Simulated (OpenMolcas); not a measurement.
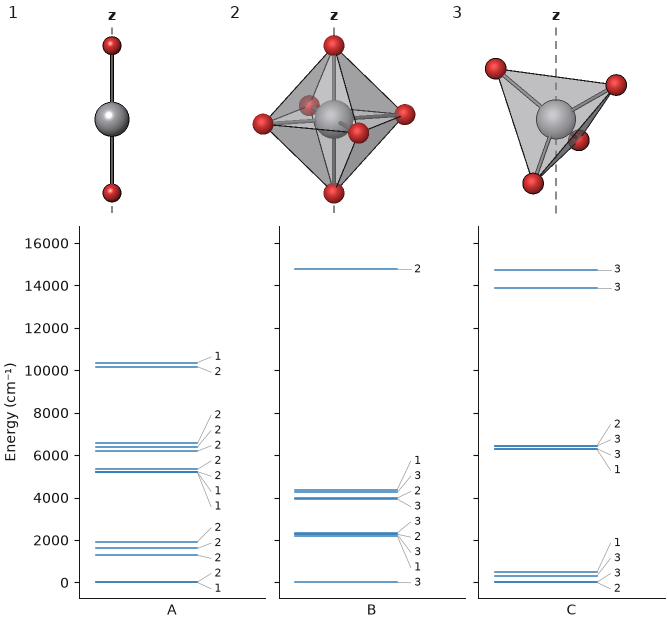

V³⁺ (3d²) among point charges in three arrangements (top) and its lowest levels in each (bottom, numbers are degeneracies). The calculation used state-averaged CASSCF, active space 2 electrons in the shell 3d, basis ANO-RCC-VDZP, DKH2 scalar Hamiltonian, spin-orbit coupling by RASSI with atomic mean-field integrals (OpenMolcas).

(1) 2 point charges of −3 e at 2.14 Å, arranged as: linear (D∞h)
(2) 6 point charges of −2.2 e at 1.93 Å, arranged as: octahedron (Oh)
(3) 4 point charges of −2 e at 1.97 Å, arranged as: tetrahedron (Td)

Q: Match the level schemes to the arrangements.

A: A is (1). The ground level is non-degenerate, 100 % from states of spin multiplicity 3. The next level lies at 22 cm⁻¹. B is (3). The ground level is T₂, 3-fold degenerate, 100 % from states of spin multiplicity 3. The next level lies at 2,200 cm⁻¹ (A₂). C is (2). The ground level is E, doubly degenerate, 100 % from states of spin multiplicity 3. Its principal g values are all close to zero. The next level lies at 14 cm⁻¹ (T₂).

Known limits: point charges lack covalency, field too small at true ligand charges.

Timing: 3 timed runs behind this took 5 to 6.3 s of wall time each, on one thread of Arm Neoverse V1 or Arm Neoverse V2. Launch command: `OMP_NUM_THREADS=1 MOLCAS_MEM=1689 MOLCAS_PROJECT=a pymolcas a.inp > a.log`. The hosts were shared with other jobs, which can slow a run.
